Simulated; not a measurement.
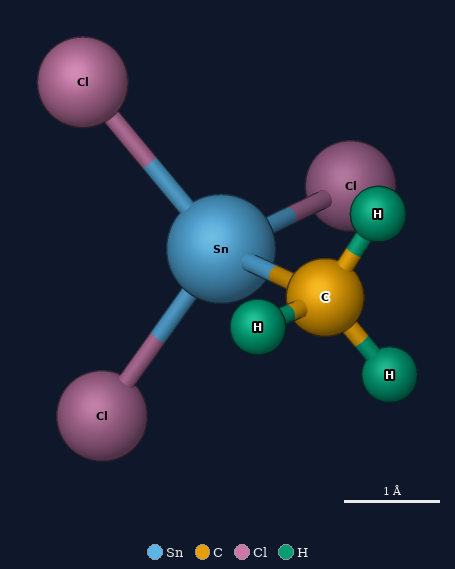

Figure 1. The structure as given in the input (ball-and-stick view, seen at a tilt). Sticks mark near contacts. Bond lengths as drawn: Cl–Sn 2.31 to 2.33 Å, C–H 1.09 Å and C–Sn 2.11 Å.

# Run report: CH3Cl3Sn, geometry relaxation

CH3Cl3Sn, computed with RKS PBE0-D4/def2-TZVP.

Figures and captions count atoms from 1; the log counts them from 0 in places.

**The input**
```yaml
crystal:
  periodic: [false, false, false]
  atoms:
    - {symbol: Sn, position_ang: [0.426756, 1.621742, -0.180739]}
    - {symbol: C, position_ang: [-1.357478, 0.719781, 0.498146]}
    - {symbol: Cl, position_ang: [0.098895, 2.960446, -2.030109]}
    - {symbol: Cl, position_ang: [1.429245, 2.934849, 1.428633]}
    - {symbol: Cl, position_ang: [2.035018, 0.065050, -0.812053]}
    - {symbol: H, position_ang: [-1.755746, 0.099784, -0.302935]}
    - {symbol: H, position_ang: [-1.124747, 0.111675, 1.370348]}
    - {symbol: H, position_ang: [-2.057361, 1.513010, 0.756352]}
basis:
  gaussian: {orbitals: def2-TZVP}
hamiltonian: {xc: pbe0, dispersion: d4}
relax: {f_tol: 0.005, max_steps: 200}
```

Machine: 4 CPU threads and a GPU, shared host.

Command:
```bash
dft run in.yaml --threads 4 --pin off --events-out ev --progress --plain --max-ram 66560MiB --backend cuda --devices 0, --max-vram 37GiB
```

**What the program printed**
```
Functional definition: PBE0
  name "PBE0"
  cite "Adamo & Barone, J. Chem. Phys. 110, 6158 (1999) doi:10.1063/1.478522"
  cite "Perdew, Burke & Ernzerhof, Phys. Rev. Lett. 77, 3865 (1996) doi:10.1103/PhysRevLett.77.3865"
  parent pbe
  parameter a = 0.25
  parameter kappa = 0.804
  parameter beta = 0.06672455060314922
  exchange = (1 - a)*pbe_x(kappa = kappa, mu = beta*pi^2/3) + a*exact_x
  correlation = pbe_c(beta = beta)
1577 factors; their error is unknown
mean field evaluation 1: about -44471.3697 eV, gradient 5.2e1 eV
mean field evaluation 2: about -44467.8306 eV, gradient 6.1e1 eV
mean field evaluation 4: about -44477.4631 eV, gradient 2.3e0 eV
mean field evaluation 8: about -44477.4768 eV, gradient 4.1e-2 eV
mean field evaluation 16: about -44477.6517 eV, gradient 3.9e-5 eV
mean field -44477.65167034 eV, -1634.5235508498 hartree, gradient 3.9e-5 eV, S^2 0.000000; 0 other end points of the search recorded, 0 dependent functions left out
the calculation of the forces begins
reference -44477.65170472 eV, -1634.5235521135 hartree; 41, 41 occupied and 169, 169 virtual orbitals, 1577 factors
relax step   1: F+E_penalty+E_count = -44477.88571787 eV  Δ(F+E_penalty+E_count) = +0.000e0 eV  max|allowed force component| = 2.613e-1 eV/Å  Δτ_max = 0.0000 Å  (26 SCF iters, accepted)
these checks for a lower state are left out or cut short: starts, cluster_reference, orbital_swaps, neighbouring_geometries, increment
1577 factors; their error is unknown
mean field -44477.65533824 eV, -1634.5236856428 hartree, gradient 1.5e-5 eV, S^2 0.000000; 0 other end points of the search recorded, 0 dependent functions left out
the calculation of the forces begins
reference -44477.65537257 eV, -1634.5236869042 hartree; 41, 41 occupied and 169, 169 virtual orbitals, 1577 factors
relax step   2: F+E_penalty+E_count = -44477.88956011 eV  Δ(F+E_penalty+E_count) = -3.842e-3 eV  max|allowed force component| = 2.691e-2 eV/Å  Δτ_max = 0.0283 Å  (30 SCF iters, accepted)
these checks for a lower state are left out or cut short: starts, cluster_reference, orbital_swaps, neighbouring_geometries, increment
1577 factors; their error is unknown
mean field -44477.65537874 eV, -1634.5236871311 hartree, gradient 1.5e-5 eV, S^2 0.000000; 0 other end points of the search recorded, 0 dependent functions left out
the calculation of the forces begins
reference -44477.65541307 eV, -1634.5236883928 hartree; 41, 41 occupied and 169, 169 virtual orbitals, 1577 factors
relax step   3: F+E_penalty+E_count = -44477.88959687 eV  Δ(F+E_penalty+E_count) = -3.676e-5 eV  max|allowed force component| = 9.306e-3 eV/Å  Δτ_max = 0.0054 Å  (31 SCF iters, accepted)
these checks for a lower state are left out or cut short: starts, cluster_reference, orbital_swaps, neighbouring_geometries, increment
1577 factors; their error is unknown
mean field evaluation 32: about -44477.4764 eV, gradient 3.2e-1 eV
mean field -44477.65540923 eV, -1634.5236882517 hartree, gradient 1.5e-5 eV, S^2 0.000000; 0 other end points of the search recorded, 0 dependent functions left out
the calculation of the forces begins
reference -44477.65544356 eV, -1634.5236895133 hartree; 41, 41 occupied and 169, 169 virtual orbitals, 1577 factors
relax step   4: F+E_penalty+E_count = -44477.88962300 eV  Δ(F+E_penalty+E_count) = -2.613e-5 eV  max|allowed force component| = 7.176e-4 eV/Å  Δτ_max = 0.0026 Å  (32 SCF iters, accepted)
```

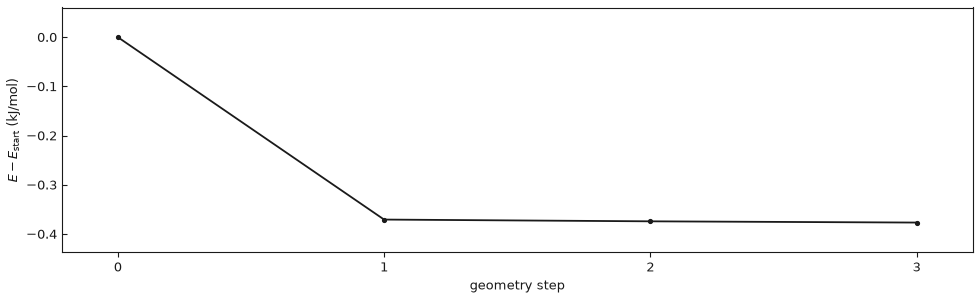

Figure 2. Progress of the relaxation, step by step (the first geometry is step 0 here and step 1 in the log).

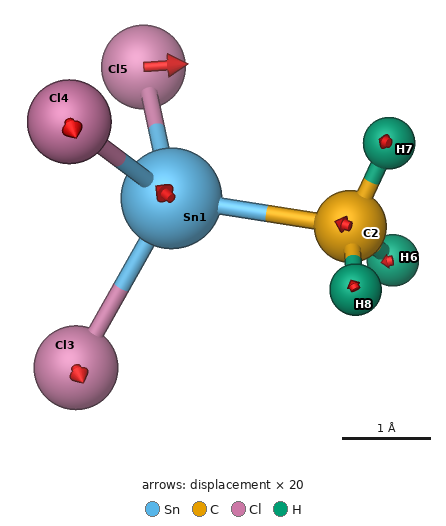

Figure 3. The starting structure with the displacements as red arrows, magnified 20 times (ball-and-stick view, seen at a tilt). The two geometries are laid on each other by the best rigid fit. The atom that moves furthest after the best rigid fit is Cl5 (0.026 Å). By element the largest moves are Cl 0.026 Å, Sn 0.015 Å, C 0.010 Å, H 0.008 Å. Distances before and after: Sn1–Cl5 2.326 → 2.309 Å. Over 3 geometry steps the energy falls by 0.38 kJ/mol. The largest force component goes from 0.26 to 0.00072 eV/Å. (Atoms are counted from 1 in the order of the input.)

```
1577 factors; their error is unknown
mean field -44477.65540923 eV, -1634.5236882517 hartree, gradient 1.5e-5 eV, S^2 0.000000; 1 other end points of the search recorded, 0 dependent functions left out
the calculation of the forces begins
reference -44477.65544356 eV, -1634.5236895133 hartree; 41, 41 occupied and 169, 169 virtual orbitals, 1577 factors
Total energy: -44477.88965734 eV, -1634.5322967107 hartree
Atom 0 at     0.440420     1.618585    -0.186481 Å, force    -0.000684    -0.000558     0.000229 eV/Å
Atom 1 at    -1.347940     0.722002     0.494507 Å, force    -0.000520    -0.000027     0.000217 eV/Å
Atom 2 at     0.087744     2.967354    -2.027172 Å, force    -0.000088    -0.000253     0.000107 eV/Å
Atom 3 at     1.417384     2.943362     1.432842 Å, force    -0.000256    -0.000137    -0.000077 eV/Å
Atom 4 at     2.016944     0.048265    -0.803200 Å, force     0.000004     0.000108     0.000092 eV/Å
Atom 5 at    -1.751147     0.104418    -0.306499 Å, force     0.000455     0.000380    -0.000479 eV/Å
Atom 6 at    -1.117765     0.111595     1.366295 Å, force     0.000718     0.000069    -0.000128 eV/Å
Atom 7 at    -2.051056     1.510755     0.757352 Å, force     0.000371     0.000419     0.000037 eV/Å
Dipole moment:    -0.596687    -0.299093     0.227227 e Å
```

**Trajectory as extended XYZ (Å, eV, eV/Å), 4 frames, from step=1 to step=4**
```
8
Properties=species:S:1:pos:R:3:forces:R:3 step=1 energy=-44477.88572
Sn    0.4268    1.6217   -0.1807    0.2613  -0.1721  -0.1051
C    -1.3575    0.7198    0.4981    0.0191   0.0169  -0.0069
Cl    0.0989    2.9604   -2.0301   -0.0373   0.0297  -0.0134
Cl    1.4292    2.9348    1.4286   -0.0180   0.0290   0.0359
Cl    2.0350    0.0650   -0.8121   -0.1765   0.1151   0.0701
H    -1.7557    0.0998   -0.3029   -0.0166   0.0052  -0.0064
H    -1.1247    0.1117    1.3703   -0.0095   0.0043   0.0166
H    -2.0574    1.5130    0.7564   -0.0224  -0.0281   0.0093
8
Properties=species:S:1:pos:R:3:forces:R:3 step=2 energy=-44477.88956
Sn    0.4411    1.6193   -0.1867   -0.0269   0.0129   0.0110
C    -1.3482    0.7233    0.4947    0.0124   0.0035  -0.0061
Cl    0.0869    2.9675   -2.0277    0.0031   0.0004   0.0017
Cl    1.4185    2.9417    1.4344    0.0016   0.0014  -0.0028
Cl    2.0145    0.0475   -0.8034    0.0110  -0.0097  -0.0044
H    -1.7471    0.1036   -0.3065   -0.0090  -0.0060  -0.0036
H    -1.1161    0.1142    1.3667   -0.0023  -0.0055   0.0079
H    -2.0550    1.5092    0.7563    0.0101   0.0030  -0.0037
8
Properties=species:S:1:pos:R:3:forces:R:3 step=3 energy=-44477.88960
Sn    0.4401    1.6196   -0.1862   -0.0011  -0.0066  -0.0006
C    -1.3475    0.7212    0.4942   -0.0003   0.0093   0.0008
Cl    0.0876    2.9687   -2.0268   -0.0002  -0.0004   0.0019
Cl    1.4182    2.9435    1.4333   -0.0021  -0.0008  -0.0015
Cl    2.0147    0.0478   -0.8032    0.0059  -0.0019  -0.0021
H    -1.7504    0.1022   -0.3058    0.0024   0.0027  -0.0035
H    -1.1181    0.1123    1.3672    0.0026   0.0016   0.0017
H    -2.0501    1.5111    0.7550   -0.0073  -0.0039   0.0032
8
Properties=species:S:1:pos:R:3:forces:R:3 step=4 energy=-44477.88962
Sn    0.4404    1.6186   -0.1865   -0.0007  -0.0006   0.0002
C    -1.3479    0.7220    0.4945   -0.0005   0.0000   0.0002
Cl    0.0877    2.9674   -2.0272   -0.0001  -0.0003   0.0001
Cl    1.4174    2.9434    1.4328   -0.0003  -0.0001  -0.0001
Cl    2.0169    0.0483   -0.8032    0.0000   0.0001   0.0001
H    -1.7511    0.1044   -0.3065    0.0005   0.0004  -0.0005
H    -1.1178    0.1116    1.3663    0.0007   0.0001  -0.0001
H    -2.0511    1.5108    0.7574    0.0004   0.0004   0.0000
```

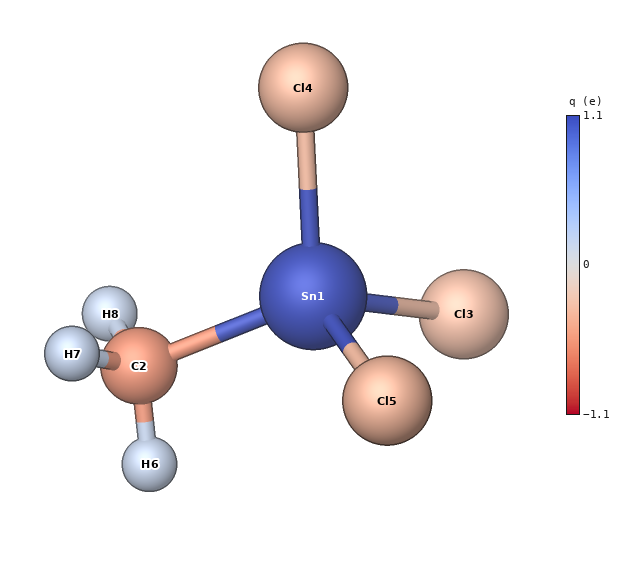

Figure 4. Mulliken charges, as the colour of each atom (ball-and-stick view, seen at a tilt; atoms are numbered from 1 in the order of the input). By element: Sn +1.09, C −0.59, Cl −0.34 and H +0.17 e.

**Key numbers**

- outcome: converged
- total energy: −44477.8897 eV
- mean-field energy: −44477.6554 eV
- dispersion energy: −0.2342 eV
- SCF solution under orbital rotations: stable
- largest force (length of the vector) at the end: 0.001 eV/Å
- dipole moment: 3.39 D
- wall time: 18 s (CPU time 20 s)
- peak memory: 0.91 GiB

Hardware: one NVIDIA H100 GPU, with 4 threads of AMD EPYC 7R13. The machine and GPU were shared, and the program was a development build.
